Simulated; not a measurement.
Run report: C, single-point calculation

System: C (P-3m1, 12 atoms in the cell).
Method: DFT, PBE, plane waves, PAW, no spin polarisation.

The structure derives from an entry of the Crystallography Open Database. Some settings of this run were made unusual or wrong on purpose.

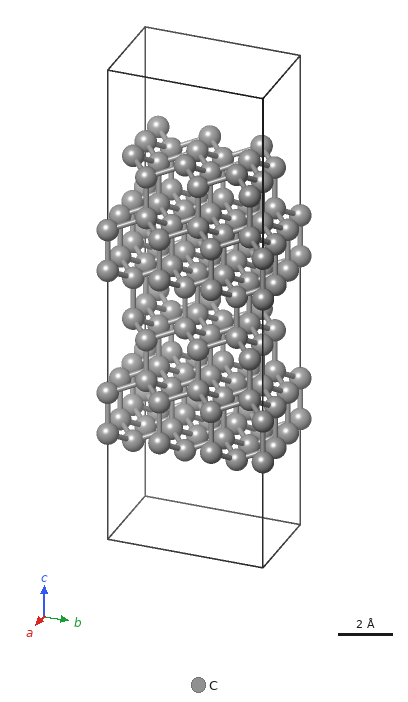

Figure 1. The structure as given in the input (ball-and-stick view of the 3 × 3 repeat of the cell, with the vacuum cut short, seen slightly off an axis). Near neighbours in the crystal (not all of them lie inside the picture): C has 4 C at 1.55 Å; C has 3 C at 1.55 Å.

**What the run reported**

| quantity | value |
| --- | --- |
| outcome | converged |
| space group (tolerance 0.01 Å) | P-3m1 (164) |
| electrons treated | 48 |
| free energy | −3006.9391 eV |
| Fermi energy | 7.536 eV |
| gap on the k-point mesh | none (metallic) |
| pressure | −1.64 GPa |
| largest force (length of the vector) | 3.652 eV/Å |
| hardware | 2 threads of Intel Xeon (Granite Rapids), 192 GiB of memory available, shared host |
| wall time | 2.1 s (CPU time 4.1 s) |
| peak memory | 0.43 GiB |

**What went wrong**

This input holds a deliberate fault: a smearing of electronvolts (`scf.occupations`). So wide a smearing fills empty bands and washes out gaps and moments. The run converged all the same; its numbers are those of the faulty input and shouldn't be used.

**Input**
```yaml
crystal:
  lattice:
    - [1.7857375322, -1.7857375322, 0.0]
    - [1.7857375322, 0.0, -1.7857375322]
    - [10.6070517439, 10.6070517439, 10.6070517439]
  atoms:
    - { symbol: C, position: [0.6666666667, 0.6666666667, 0.1824057371] }
    - { symbol: C, position: [0.0, 0.0, 0.0701698664] }
    - { symbol: C, position: [0.3333333333, 0.3333333333, 0.2946416078] }
    - { symbol: C, position: [0.6666666667, 0.6666666667, 0.5191133492] }
    - { symbol: C, position: [1.0, 1.0, 0.4068774785] }
    - { symbol: C, position: [0.3333333333, 0.3333333333, 0.6313492199] }
    - { symbol: C, position: [0.6666666667, 0.6666666667, 0.2665826401] }
    - { symbol: C, position: [1.0, 1.0, 0.1543467694] }
    - { symbol: C, position: [0.3333333333, 0.3333333333, 0.3788185108] }
    - { symbol: C, position: [0.6666666667, 0.6666666667, 0.6032902522] }
    - { symbol: C, position: [0.0, 0.0, 0.4910543815] }
    - { symbol: C, position: [0.3333333333, 0.3333333333, 0.0421108987] }
basis:
  ecutwfc: 420
kpoints:
  mp_grid: { grid: [10, 10, 2] }
hamiltonian:
  xc: pbe
scf:
  occupations: { method: gaussian, width: 2.0 }
  max_iter: 80
output:
  forces: true
  eigenvalues: true
  stress: true
```

Launched with:
```bash
dft run input.yaml --threads 2 --pin off --max-ram 5120MiB --backend cpu --events-out ev --progress --plain --runs-dir out
```

**What the program printed**
```
band count auto-derived: 43 (N_el = 48.0; filled up to band 24; 36 by the electrons, moments and atoms)
Engine: dft, x86_64-unknown-linux-gnu
Pseudopotentials: kind: paw
Pseudopotential: C, paw, valence charge 4, recommended cutoff 420 eV (normal), C.paw
Functional definition: PBE
  parameter kappa = 0.804
  parameter beta = 0.06672455060314922
  exchange = pbe_x(kappa = kappa, mu = beta*pi^2/3)
  correlation = pbe_c(beta = beta)
Crystal: 12 atoms, lattice volume = 101.473 Å³
Basis set: ecut = 420 eV, 2023 PW (Γ), exchange–correlation on 36×36×250 points (8 copies of the dense FFT grid, shifted against one another)
Bands: 43, of which v1, the nominal top of the filled ones, is band 24 counted from 1 (23 counted from 0)
Symmetry: 12 space group operations
Space group: P-3m1 (ITA 164), of the structure as read, at distance tolerance 4.7e-5 Å
k-points: 28 of 200
Non-local potential: C, projectors of the file, l = 0: 2, l = 1: 2, l = 2: 1
PAW form: soft (Blöchl's): semilocal exchange-correlation on the pseudo side does not see the compensation charge
PAW one-centre angular grid: C, 110 points (default); XC on 64 Gauss nodes
Initial density: superposition of atomic densities (neutral atoms: chi_scale 0, normalization atom), corrected by the library's trained network
Initial wavefunctions: pseudopotential atomic-orbital guess
Functional: x = pbe(κ = 0.804, μ = 0.2195149727645171), c = pbe(β = 0.06672455060314922)
SCF iter   1: F=—  HF=-3007.019118 eV  |F-HF|=—  |Δ(HF+E_count)|=         —  Δρ=1.36e-2  dr2=8.73e-1  ethr=1.77e-3  ⟨swp⟩=6.3  Hψ=6169  notcnv=0
preconditioner: auto → LDOS  [metal: Δε(μ)=0.054 eV  Ē_g=17.610 eV  σ=2.000 eV  W_gap=0.02  n_scr=14 (ndim 8)  ℏωp=25.5 eV  f_vac=0.254  D(μ)=1.39/eV (n_scr^D=8)  β→1.0]
SCF iter   2: F=—  HF=-3006.946908 eV  |F-HF|=—  |Δ(HF+E_count)|=   7.22e-2  Δρ=5.13e-3  dr2=3.66e-2  ethr=1.77e-3  ⟨swp⟩=1.0  Hψ=1428  notcnv=0
SCF iter   3: F=—  HF=-3006.944598 eV  |F-HF|=—  |Δ(HF+E_count)|=   2.31e-3  Δρ=3.58e-3  dr2=2.42e-2  ethr=7.63e-5  ⟨swp⟩=2.6  Hψ=2143  notcnv=0
SCF iter   4: F=—  HF=-3006.939417 eV  |F-HF|=—  |Δ(HF+E_count)|=   5.18e-3  Δρ=9.73e-4  dr2=2.46e-3  ethr=5.05e-5  ⟨swp⟩=2.1  Hψ=1630  notcnv=0
SCF iter   5: F=—  HF=-3006.939020 eV  |F-HF|=—  |Δ(HF+E_count)|=   3.96e-4  Δρ=2.42e-4  dr2=6.13e-5  ethr=5.13e-6  ⟨swp⟩=2.2  Hψ=1637  notcnv=0
SCF iter   6: F=—  HF=-3006.939057 eV  |F-HF|=—  |Δ(HF+E_count)|=   3.66e-5  Δρ=6.71e-5  dr2=3.92e-6  ethr=1.28e-7  ⟨swp⟩=2.3  Hψ=1918  notcnv=0
SCF iter   7: F=—  HF=-3006.939062 eV  |F-HF|=—  |Δ(HF+E_count)|=   4.62e-6  Δρ=1.99e-5  dr2=7.65e-7  ethr=8.17e-9  ⟨swp⟩=2.8  Hψ=2148  notcnv=0
SCF iter   8: F=-3006.939062 eV  HF=-3006.939062 eV  |F-HF|=3.97e-8  |Δ(HF+E_count)|=   1.00e-7  Δρ=5.20e-6  dr2=5.20e-8  ethr=2.08e-10  ⟨swp⟩=12.9  Hψ=7459  notcnv=0
SCF 1 converged in 8 iterations: F = -3006.939062 eV  dr2 = 5.20e-8
  greatest PAW one-centre occupation: 0.652 electrons in one spin orbital (limit 2), on the C atom at site 11 (counted from 0), in its partial waves of l = 0
```

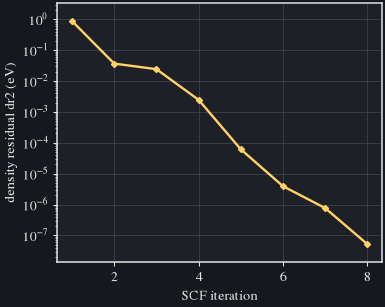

Figure 2. Convergence of the self-consistent field: density residual dr2 against the SCF iteration. The residual falls at every step.

```
SCF converged after 8 iterations
Free energy (F): -3006.939062 eV
Harris-Foulkes:  -3006.939062 eV  (|F-HF|=3.97e-8)
Internal energy: -3004.285781 eV  (E = F + TS)
E sigma→0 (E₀):  -3005.612421 eV
Entropy (-TS):   -2.653281 eV (-221.107 meV/atom)
Fermi energy:    7.535978 eV
--- Per-component energies (eV) ---
  E_band       = -93.360406
  E_kinetic    = 1093.602597
  E_local      = -13307.916029  (includes V_loc(G=0)·N_el)
  E_nonlocal   = 320.263226
  E_hartree    = 6298.936161
  E_xc         = -579.530854
  E_vxc        = -718.882494  (∫ρ·V_xc dr)
  E_paw        = -1189.345760  (= ΣΔE_a)
  E_vpaw       = -78.271374  (= ΣTr[D̂ρ^β])
  E_aug_tail   = 0.000099  (compensation charges beyond the density's cutoff)
  E_ewald      = 4359.704780
  E_smearing   = -2.653281  (= −TS)
  E_closure    = 0.000000  (closes the sum)
  Σ components = -3006.939062   (vs F -3006.939062, Δ=0.00e0)
--- Forces (eV/Å), atoms counted from 1 ---
  atom   1  C     -0.07912285    -0.07912285    -0.07912285
  atom   2  C     -2.10834643    -2.10834643    -2.10834643
  atom   3  C      0.00552232     0.00552232     0.00552232
  atom   4  C     -0.38351724    -0.38351724    -0.38351724
  atom   5  C     -0.02405525    -0.02405525    -0.02405525
  atom   6  C     -1.75725064    -1.75725064    -1.75725064
  atom   7  C      0.02405525     0.02405525     0.02405525
  atom   8  C      0.38351724     0.38351724     0.38351724
  atom   9  C     -0.00552232    -0.00552232    -0.00552232
  atom  10  C      2.10834643     2.10834643     2.10834643
  atom  11  C      0.07912285     0.07912285     0.07912285
  atom  12  C      1.75725064     1.75725064     1.75725064
  max |Σ_I F_I| component: 8.88e-16 eV/Å
--- Stress (GPa, compression-positive) ---
       -1.644294       0.045725       0.045725
        0.045725      -1.644294       0.045725
        0.045725       0.045725      -1.644294
  P = ⅓ Tr σ = -1.6443 GPa (-16.443 kbar)
--- Band table (eV; the first three rows and the last of 28) ---
  k-point 0: bands = ["-14.9153", "-14.1583", "-13.1656", "-11.9257", "-10.4352", "-9.3883", "-5.7470", "-3.5107", "-1.0510", "1.5604", "3.6299", "3.6299", "4.1597", "4.1752", "4.1752", "4.8346", "4.8346", "5.5549", "5.5549", "6.5066", "6.5066", "6.6534", "6.6534", "7.2881", "7.7746", "12.3040", "12.3040", "12.7368", "12.7510", "13.3178", "13.3178", "14.1272", "14.1862", "14.1862", "14.4668", "14.6030", "14.6030", "14.9841", "15.0594", "15.4125", "15.4125", "15.4219", "15.4219"]
  k-point 1: bands = ["-14.9153", "-14.1583", "-13.1656", "-11.9256", "-10.4352", "-9.3883", "-5.7471", "-3.5108", "-1.0509", "1.5601", "3.6299", "3.6299", "4.1607", "4.1752", "4.1752", "4.8346", "4.8346", "5.5549", "5.5549", "6.5069", "6.5069", "6.6530", "6.6530", "7.2738", "7.7905", "12.3040", "12.3040", "12.4910", "13.1064", "13.3178", "13.3178", "13.8776", "14.1866", "14.1866", "14.6031", "14.6031", "14.7597", "14.7799", "15.1077", "15.4128", "15.4128", "15.4218", "15.4218"]
  k-point 2: bands = ["-14.6705", "-13.9149", "-12.9245", "-11.6883", "-10.2031", "-9.1671", "-5.5340", "-3.3181", "-0.8930", "1.6498", "2.4452", "3.0270", "3.1004", "3.6903", "3.6947", "4.1522", "4.4011", "4.4921", "5.1702", "5.4238", "5.6228", "6.1242", "6.2807", "7.4403", "7.7436", "12.1274", "12.7964", "12.9955", "13.2587", "13.4447", "13.8336", "13.9810", "14.4750", "14.7309", "14.7787", "15.0718", "15.3509", "15.4328", "15.5286", "15.8717", "15.9338", "16.2406", "16.2919"]
  k-point 27: bands = ["-8.7371", "-8.1397", "-7.5137", "-6.9694", "-6.8185", "-5.1900", "-5.1376", "-4.8073", "-4.5934", "-4.5773", "-3.8126", "-3.4130", "-2.4413", "-2.2727", "-1.6163", "-1.2449", "-0.6439", "-0.5821", "0.2737", "1.2555", "1.4098", "1.6947", "2.1524", "7.3052", "7.3259", "13.2060", "13.2998", "14.0911", "15.0435", "15.2335", "15.6588", "17.0511", "17.2910", "17.7550", "18.7052", "18.9430", "19.0560", "19.1104", "19.5570", "19.6672", "19.9070", "20.3027", "20.3809"]
```
